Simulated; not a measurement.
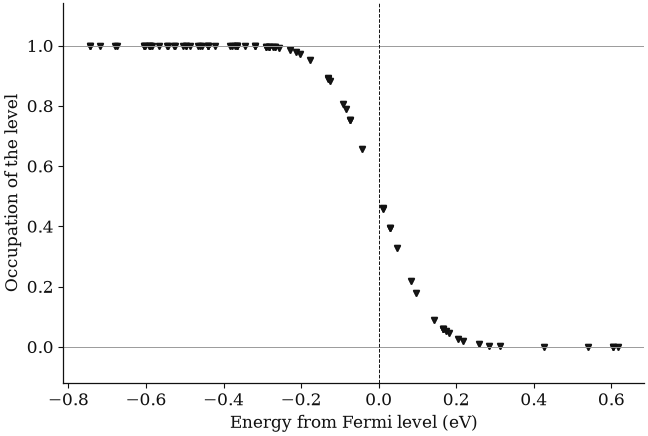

Occupations of the one-electron levels of the k mesh against their energy, from a run on AlFe, space group Pm-3m, 2 atoms in the cell, with the program.

**Name the smearing function and its width.**

Gaussian smearing with a width of 0.15 eV. The occupations stay between 0 and 1 and die off fast, as an error function; the slope at the Fermi level is 1/(√π × width).

Run time: the run behind this (2 atoms in its input) took 4 s of wall time on one thread of Arm Neoverse V1. The host was shared, so the time is rough. The program was a development build.
